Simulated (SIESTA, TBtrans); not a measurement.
# Green-function transport: point contact of two Pt(111) tips, apexes (Pt and Pt) 3.16 Å apart as built, 3 x 3 cell (relaxed at zero bias, lead layers held), part 3 of 3

The experiment to be met: the conductance histogram of clean platinum break junctions at 4.2 K has a large peak at 1.4 to 1.8 G0, from contacts of one atom (Measurement of the conductance of a hydrogen molecule (2002), arXiv cond-mat/0208407). A study of how the conductance of point contact of two Pt(111) tips, apexes (Pt and Pt) 3.16 Å apart as built, 3 x 3 cell (relaxed at zero bias, lead layers held) changes with the level of theory. The current runs along the third cell vector; the first and last atoms are layers of the leads.

SIESTA 5.4.2 and TBtrans 5.4.2; PBE, numerical atomic orbitals (SZP), PseudoDojo norm-conserving files converted to PSML; other levels are named step by step (the session's first sound run).

So far, conductance (G₀): step 5 (transmission at zero bias, case PBE, SZP, periodic) 1.02; step 7 (case basis SZ) 0.325. Also open channels of the lead: step 5 16.2.

### 8. Self-consistent junction, 0 V, case functional LDA

This step: LDA, numerical atomic orbitals (SZP), PseudoDojo norm-conserving files converted to PSML; periodic run of the junction (SIESTA 5.4.2).

Changed here: functional LDA. The functional moves the levels of the channel against the Fermi level. The electrode was run again at this level first.

Contents of DEV.fdf:

```
SystemLabel DEV
NumberOfAtoms 71
NumberOfSpecies 1
%block ChemicalSpeciesLabel
  1 78 Pt
%endblock ChemicalSpeciesLabel
LatticeConstant 1.0 Ang
%block LatticeVectors
  8.421642 0.000000 0.000000
  4.210821 7.293356 0.000000
  0.000000 0.000000 25.851598
%endblock LatticeVectors
AtomicCoordinatesFormat Ang
%block AtomicCoordinatesAndAtomicSpecies
  0.000000 0.000000 1.146040 1
  1.403607 2.431119 1.146040 1
  2.807214 4.862237 1.146040 1
  2.807214 0.000000 1.146040 1
  4.210821 2.431119 1.146040 1
  5.614428 4.862237 1.146040 1
  5.614428 0.000000 1.146040 1
  7.018035 2.431119 1.146040 1
  8.421642 4.862237 1.146040 1
  1.403607 0.810373 3.438121 1
  2.807214 3.241491 3.438121 1
  4.210821 5.672610 3.438121 1
  4.210821 0.810373 3.438121 1
  5.614428 3.241491 3.438121 1
  7.018035 5.672610 3.438121 1
  7.018035 0.810373 3.438121 1
  8.421642 3.241491 3.438121 1
  9.825249 5.672610 3.438121 1
  2.807214 1.620746 5.730201 1
  4.210821 4.051864 5.730201 1
  5.614428 6.482983 5.730201 1
  5.614428 1.620746 5.730201 1
  7.018035 4.051864 5.730201 1
  8.421642 6.482983 5.730201 1
  8.421642 1.620746 5.730201 1
  9.825249 4.051864 5.730201 1
  11.228856 6.482983 5.730201 1
  4.218266 2.435417 7.862511 1
  5.615613 4.856389 7.862936 1
  7.013563 2.435069 7.862936 1
  5.616084 3.242447 9.887040 1
  5.616562 3.242723 13.656330 1
  4.221344 2.437194 15.678611 1
  5.615503 4.854180 15.679321 1
  7.011595 2.436078 15.679321 1
  2.807214 1.620746 17.829316 1
  4.210821 4.051864 17.829316 1
  5.614428 6.482983 17.829316 1
  5.614428 1.620746 17.829316 1
  7.018035 4.051864 17.829316 1
  8.421642 6.482983 17.829316 1
  8.421642 1.620746 17.829316 1
  9.825249 4.051864 17.829316 1
  11.228856 6.482983 17.829316 1
  0.000000 0.000000 20.121396 1
  1.403607 2.431119 20.121396 1
  2.807214 4.862237 20.121396 1
  2.807214 0.000000 20.121396 1
  4.210821 2.431119 20.121396 1
  5.614428 4.862237 20.121396 1
  5.614428 0.000000 20.121396 1
  7.018035 2.431119 20.121396 1
  8.421642 4.862237 20.121396 1
  1.403607 0.810373 22.413477 1
  2.807214 3.241491 22.413477 1
  4.210821 5.672610 22.413477 1
  4.210821 0.810373 22.413477 1
  5.614428 3.241491 22.413477 1
  7.018035 5.672610 22.413477 1
  7.018035 0.810373 22.413477 1
  8.421642 3.241491 22.413477 1
  9.825249 5.672610 22.413477 1
  2.807214 1.620746 24.705557 1
  4.210821 4.051864 24.705557 1
  5.614428 6.482983 24.705557 1
  5.614428 1.620746 24.705557 1
  7.018035 4.051864 24.705557 1
  8.421642 6.482983 24.705557 1
  8.421642 1.620746 24.705557 1
  9.825249 4.051864 24.705557 1
  11.228856 6.482983 24.705557 1
%endblock AtomicCoordinatesAndAtomicSpecies
XC.Functional LDA
XC.Authors PW92
PAO.BasisSize SZP
PAO.EnergyShift 0.01 Ry
PAO.SplitNorm 0.15
Mesh.Cutoff 250 Ry
ElectronicTemperature 300 K
Spin non-polarized
MaxSCFIterations 200
SCF.MustConverge true
SCF.DM.Tolerance 0.0001
SCF.H.Tolerance 0.001 eV
SCF.Mixer.Method Pulay
SCF.Mixer.Weight 0.05
SCF.Mixer.History 10
WriteMullikenPop 1
%block kgrid.MonkhorstPack
  3 0 0 0.0
  0 3 0 0.0
  0 0 1 0.0
%endblock kgrid.MonkhorstPack
%block TS.Elecs
  Left
  Right
%endblock TS.Elecs
%block TS.Elec.Left
  HS ELEC.TSHS
  chemical-potential Left
  semi-inf-direction -A3
  electrode-position 1
  bulk false
  Eta 0.0001 eV
  Out-of-core true
  tbt.Out-of-core false
%endblock TS.Elec.Left
%block TS.Elec.Right
  HS ELEC.TSHS
  chemical-potential Right
  semi-inf-direction +A3
  electrode-position end -1
  bulk false
  Eta 0.0001 eV
  Out-of-core true
  tbt.Out-of-core false
%endblock TS.Elec.Right
%block TS.ChemPots
  Left
  Right
%endblock TS.ChemPots
%block TS.ChemPot.Left
  mu V/2
  contour.eq
    begin
      C-Left
      T-Left
    end
%endblock TS.ChemPot.Left
%block TS.Contour.C-Left
  part circle
  from -120.0 eV + V/2 to -10 kT + V/2
  points 40
  method g-legendre
%endblock TS.Contour.C-Left
%block TS.Contour.T-Left
  part tail
  from prev to inf
  points 10
  method g-fermi
%endblock TS.Contour.T-Left
%block TS.ChemPot.Right
  mu -V/2
  contour.eq
    begin
      C-Right
      T-Right
    end
%endblock TS.ChemPot.Right
%block TS.Contour.C-Right
  part circle
  from -120.0 eV - V/2 to -10 kT - V/2
  points 40
  method g-legendre
%endblock TS.Contour.C-Right
%block TS.Contour.T-Right
  part tail
  from prev to inf
  points 10
  method g-fermi
%endblock TS.Contour.T-Right
TS.Elecs.Neglect.Principal true
TS.Contours.Eq.Pole 2.5 eV
%block TS.Contours.nEq
  neq
%endblock TS.Contours.nEq
%block TS.Contour.nEq.neq
  part line
  from -|V|/2 - 5 kT to |V|/2 + 5 kT
  delta 0.02 eV
  method mid-rule
%endblock TS.Contour.nEq.neq
SaveElectrostaticPotential true
DM.UseSaveDM true
SolutionMethod diagon
TS.HS.Save true
```

The run is started by

```console
$ OMP_NUM_THREADS=1 mpirun -n 8 siesta DEV.fdf > lda.scf0.out
```

What it wrote:

```text
[...]
initatomlists: Number of atoms, orbitals, and projectors:     71   923  2272
siesta: k-grid: Number of k-points = 5
Attempting to read DM from file... Failed...
InitMesh: MESH = 72 x 72 x 250 = 1296000
[...]
iscf     Eharris(eV)        E_KS(eV)     FreeEng(eV)     dDmax    Ef(eV) dHmax(eV)
[...]
scf:   29  -252360.454209  -252360.454227  -252360.810820  0.000043 -3.266340  0.001853
   scf:   30  -252360.454180  -252360.454204  -252360.810821  0.000030 -3.266282  0.001977
   scf:   31  -252360.454202  -252360.454203  -252360.810821  0.000032 -3.266288  0.001038
   scf:   32  -252360.454204  -252360.454204  -252360.810822  0.000012 -3.266288  0.000714
[...]
SCF Convergence by DM+H criterion
max |DM_out - DM_in|         :     0.0000116155
max |H_out - H_in|      (eV) :     0.0007138436
SCF cycle converged after 32 iterations
siesta:         Total = -252360.454204
siesta:         Fermi =      -3.266288
dhscf: Vacuum level (max, mean) =    1.877551    1.516892 eV
Job completed
```

Elapsed: 2.3 min, on 8 MPI ranks of Arm Neoverse V1, shared host; peak memory 1.8 GiB.

The largest force on an atom between the electrode layers is 1.2 eV/Å; atoms there that the relaxation held count too.

### 9. Transmission at zero bias, case functional LDA

This step: LDA, numerical atomic orbitals (SZP), PseudoDojo norm-conserving files converted to PSML; Hamiltonian of the periodic cell between leads' self-energies (TBtrans 5.4.2).

Contents of TBT.fdf:

```
TS.Voltage 0 eV
TBT.HS DEV.TSHS
%block TBT.k
  4 0 0 0.0
  0 4 0 0.0
  0 0 1 0.0
%endblock TBT.k
%block TBT.Contour.line
  from -0.62 eV to 0.62 eV
  delta 0.04 eV
  method mid-rule
%endblock TBT.Contour.line
TBT.T.Bulk true
TBT.DOS.Gf true
TBT.T.Eig 5
TBT.Elecs.Eta 0.0001 eV
%include DEV.fdf
```

The run is started by

```console
$ OMP_NUM_THREADS=1 mpirun -n 8 tbtrans TBT.fdf > lda.tbt0.out
```

What it wrote:

```text
[set-up: chosen lines alone; mixer, timer, moment and ruler lines and repeats of a warning are left out throughout]
                           *  WELCOME TO TBtrans  *
reinit: Reading from file TBT.fdf
reinit: System Label: DEV
tbt: Number of transport k-points = 10
tbt: Electronic temperature (reference)             =  300.0000 K
tbt: No applied bias
tbt:           >> Electrodes <<
tbt: >> Left
tbt:   Chemical shift                               =    0.000000 eV
tbt:   Electronic temperature                       =  300.000000 K
[...]
tbt:   Electronic temperature                       =  300.000000 K
tbt:   Electrode self-energy imaginary Eta          =  0.1000E-03 eV
ts:              >> TBtrans contour <<
 Left principal cell is perfect!
 Right principal cell is perfect!
Region (17): [A]-device
  [ 28 -- 44 ]
  [ 1 -- 27 ]
  [ 28 -- 31 ]
  [ 45 -- 71 ]
  [ 32 -- 44 ]
Region (2): [TRI] device region
tbt: [memory] sum of electrode and sparse: 31.218 MB
tbt: Estimated file size of DEV.TBT.nc: 1.111 MB
[...]
Currents (ensure entire Fermi function window):
Left -> Right, V [V] / I [A]:  0.00000     V /  0.00000     A
Left -> Right, V [V] / P [W]:  0.00000     V /  0.00000     W
```

Wall time 2.9 min (8 MPI ranks); peak memory 0.82 GiB.

One spin. Table of transmission by energy, zero at the Fermi level:

| energy (eV) | transmission |
| --- | --- |
| -0.600 | 0.496 |
| -0.480 | 0.375 |
| -0.320 | 0.438 |
| -0.200 | 0.629 |
| -0.080 | 0.837 |
| -0.040 | 1.12 |
| 0.000 | 1.00 |
| 0.040 | 1.25 |
| 0.080 | 0.942 |
| 0.200 | 0.875 |
| 0.320 | 0.748 |
| 0.480 | 0.670 |
| 0.600 | 0.677 |

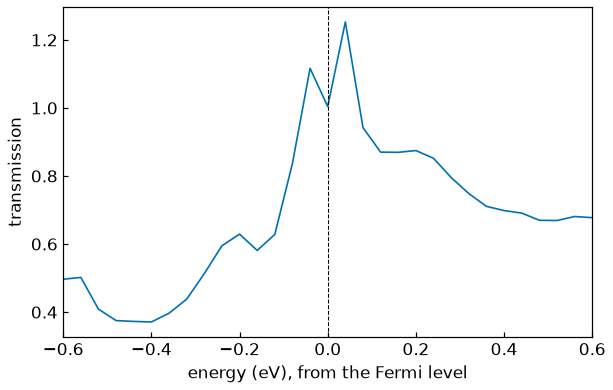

Transmission, plotted against energy.

The conductance is 1.05 G0, 3.7 % over that of the case PBE, SZP, periodic. The largest eigenchannels at the Fermi level pass 0.66, 0.20 and 0.14 (means over the transverse mesh).

### 10. The ladder of levels

This step: transmission of one junction over levels of basis, functional and code, with cost (SIESTA post-processed).

The levels are set side by side. They share one geometry, unless a row names other leads, so they differ by the settings that each row names.

Times from shared hosts. Ladder, by row:

| level | program | T at E_F, sum over listed spins | conductance (G0) | r.m.s. of T(E) from the first row | core-minutes, all zero-bias steps |
| --- | --- | --- | --- | --- | --- |
| PBE, SZP, periodic | TBtrans | 0.9621 | 1.016 | 0 | 45.59 |
| basis SZ | TBtrans | 0.3043 | 0.3254 | 0.4672 | 21.52 |
| functional LDA | TBtrans | 1.004 | 1.054 | 0.02244 | 45.05 |

1e-10 stands for smaller values and for energies where a level's lead has no channel. The transmission by energy, zero at the Fermi level:

| energy (eV) | PBE, SZP, periodic | basis SZ | functional LDA |
| --- | --- | --- | --- |
| -0.600 | 0.470 | 0.206 | 0.496 |
| -0.520 | 0.392 | 0.190 | 0.409 |
| -0.400 | 0.361 | 0.191 | 0.371 |
| -0.320 | 0.421 | 0.185 | 0.438 |
| -0.240 | 0.574 | 0.185 | 0.595 |
| -0.120 | 0.612 | 0.236 | 0.628 |
| -0.040 | 1.08 | 0.340 | 1.12 |
| 0.000 | 0.962 | 0.304 | 1.00 |
| 0.040 | 1.21 | 0.394 | 1.25 |
| 0.120 | 0.845 | 0.239 | 0.870 |
| 0.240 | 0.828 | 0.243 | 0.852 |
| 0.320 | 0.742 | 0.252 | 0.748 |
| 0.400 | 0.690 | 0.235 | 0.698 |
| 0.520 | 0.655 | 0.225 | 0.669 |
| 0.600 | 0.667 | 0.210 | 0.677 |

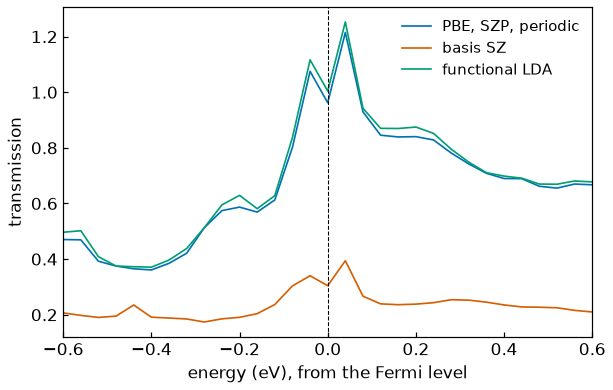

Transmission, plotted against energy.

### 11. What came out

```
conductance, PBE, SZP, periodic                                                      : 1.02 G₀
conductance, basis SZ                                                                : 0.325 G₀
conductance, functional LDA                                                          : 1.05 G₀
largest force component left on a free atom in the relaxation shown, at its settings : 0.0292 eV/Å
```

**Reading.** The conductance is 1.02 G0 by PBE, SZP, periodic and spans 0.325 (basis SZ) to 1.05 G0 (functional LDA) over the 3 levels of the ladder counted here; side tests aren't counted. So the choice decides the result. Against the experiment, the case PBE, SZP, periodic gives 1.02 G0, which is lower; 0 of the 3 cases fall between 1.4 and 1.8 G0. A histogram averages over many geometries, of which this is one. Among rungs that give a conductance the cost spans 22 to 46 core-minutes on shared hosts, where costs within about 30 % count as alike and the number of cycles enters too; among the ladder's rungs the cheapest within 10 % of the conductance by PBE, SZP, periodic is functional LDA or PBE, SZP, periodic, a match at the Fermi level that need not hold over the whole curve. The lower face lies in the electrode layer itself, so the junction's own Hamiltonian is kept there and the leads enter by their self-energies alone. In the case PBE, SZP, periodic T(E) doesn't run one way near the Fermi level; it lies from 0.80 to 1.2 within 0.08 eV. The transverse mesh and the energy step were not refined, so the conductance is not shown to be converged. After the relaxation the apexes stand 3.77 Å apart. Spin-orbit coupling is left out. Of the session's 11 records, 2 are not shown: repeated electrode runs and relaxations, cycles of the same form as earlier ones, some side tests of settings, or summaries that rest on unsound runs.

[Logs are printed without paths, hosts, clocks, repeated set-up lines and the standing remarks that a program may print on its own settings, such as how far it seeks lower states.]

[Hosts, paths, dates, database ids (printed as entryN), source tags and the programs' standing remarks are cut or masked in the printed files.]

[The hand estimate by Mott's formula is printed only where it lies within 25 % of the full integral.]
